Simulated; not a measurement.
# Relaxation around Cl on the N site in Ge₃N₄

Cl on the N site in Ge₃N₄, a crystal with space group P6₃/m: charge state +2, in a supercell of 56 atoms. The atoms were relaxed with PBEsol.

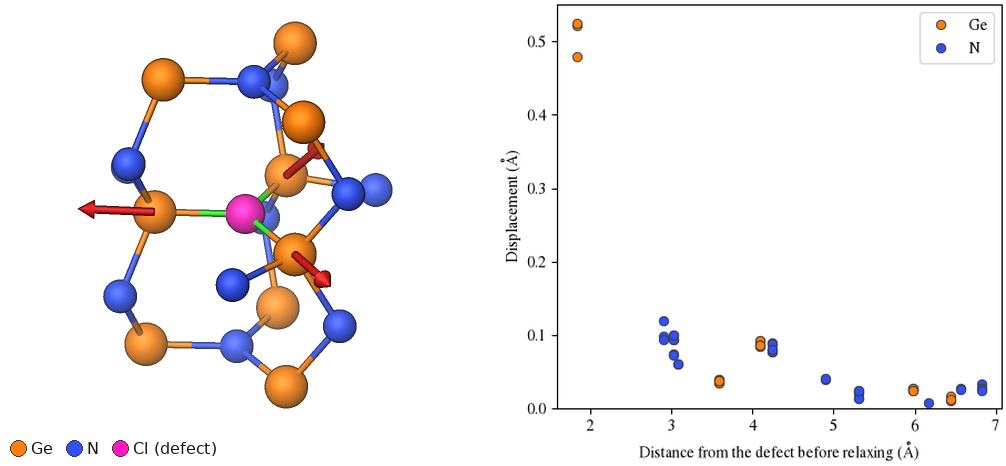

Left: the surroundings of the defect before relaxing, with arrows 3 times as long as the displacements. Right: how far each other atom moves.

The nearest neighbours of the Cl atom are three Ge. Their distance from it grows from 1.84 to 2.34 Å on average. The largest displacement of another atom is 0.52 Å; beyond 4.0 Å, half the shortest distance between a defect and its periodic image, no atom moves by more than 0.10 Å.

Cost of the run (relaxation of atoms, PBEsol, Ge24N31Cl, 56 atoms, charge +2, k-mesh 1×1×1, cutoff 420 eV): 91 s of wall time on 4 threads of Arm Neoverse V1, shared host.
